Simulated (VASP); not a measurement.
# Electronic density of states of BaHfO₃

BaHfO₃ (space group Pm3̄m, No. 221); a = 4.123 Å. An LDA calculation by VASP (10 × 10 × 10 k-points). The curves are smoothed (Gaussian, σ = 0.1 eV). Projections count the spheres around the atoms, so they don't add up to the total; percentages are shares of the projected part. Zero is the top of the valence band.

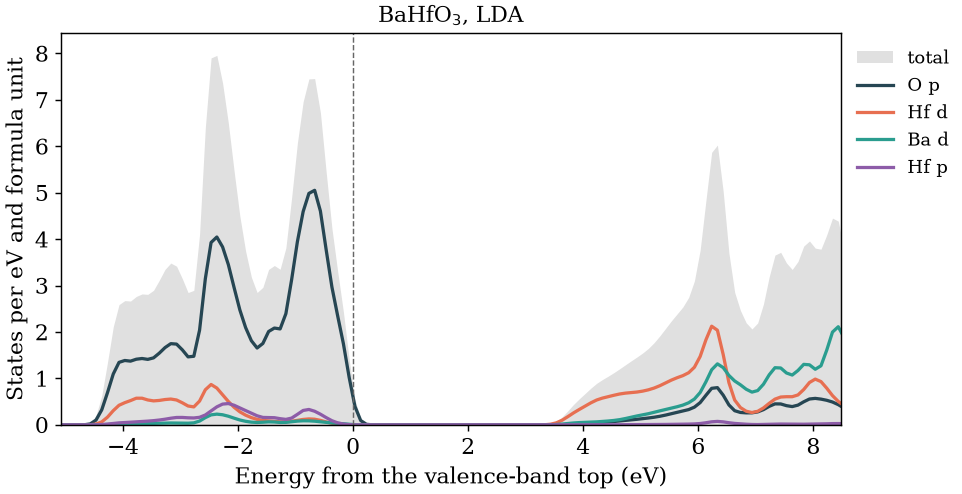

## Read from the plot

1. Which shell makes up most of the top of the valence band?
2. Read off the gap.
3. Where in the plot is the highest peak of filled states, and what makes it?
4. What are the lowest empty states made of?

## Answers

1. Almost purely O p (90 %), counted over the uppermost 1 eV.
2. About 3.5 eV.
3. Near −2.4 eV; mainly O p (70 %) with Hf d (13 %).
4. Mostly Hf d (78 %) with Ba d (13 %), counted over 1.5 eV from the edge.

LDA as a rule gives too small a gap. Spin–orbit coupling is left out; with Hf it would split and shift some states.

Measured cost: 9.2 s on 4 MPI ranks of Intel Xeon 6975P-C (Granite Rapids), shared host (VASP, SCF and DOS, LDA, BaHfO3, 5 atoms, k-mesh 10×10×10, cutoff 520 eV).
